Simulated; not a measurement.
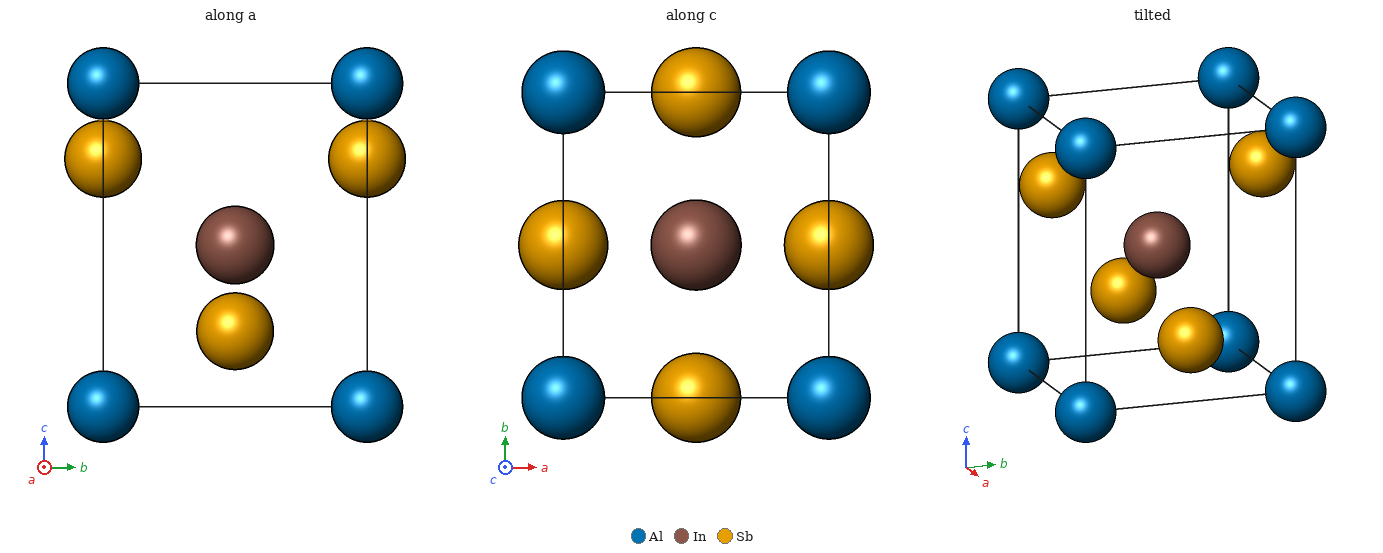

View along the a axis, along the c axis and slightly off an axis, drawn as a spheres-only model. One conventional unit cell is framed, with atoms on its boundary repeated.

- Chemical formula AlInSb$_{2}$.
- Space group Pmm2 (No. 25), lattice primitive orthorhombic.
- The cell has 4 atoms, namely 1 Al, 1 In, 2 Sb.
- Al is coordinated by four Sb in a distorted tetrahedral arrangement. Each In atom has four Sb in a distorted tetrahedral arrangement around it. About every Sb there are two Al and two In in a distorted tetrahedral arrangement.

Origin of the cell: a structure listed in the Materials Project. The cell was then strained or its atoms displaced on purpose. The program was used for an electronic-structure calculation on it.

At this level of theory the run's own cell isn't at rest (stretched, at -4 GPa), so its distances can differ from those at equilibrium, the more so the softer the solid.

Cost: the r2SCAN single point behind this (4 atoms in its input) took 38 s of wall time on one thread of Intel Xeon Platinum 8259CL (Skylake/Cascade Lake), with a peak memory of 0.77 GiB. The host was shared, and the program was a development build.
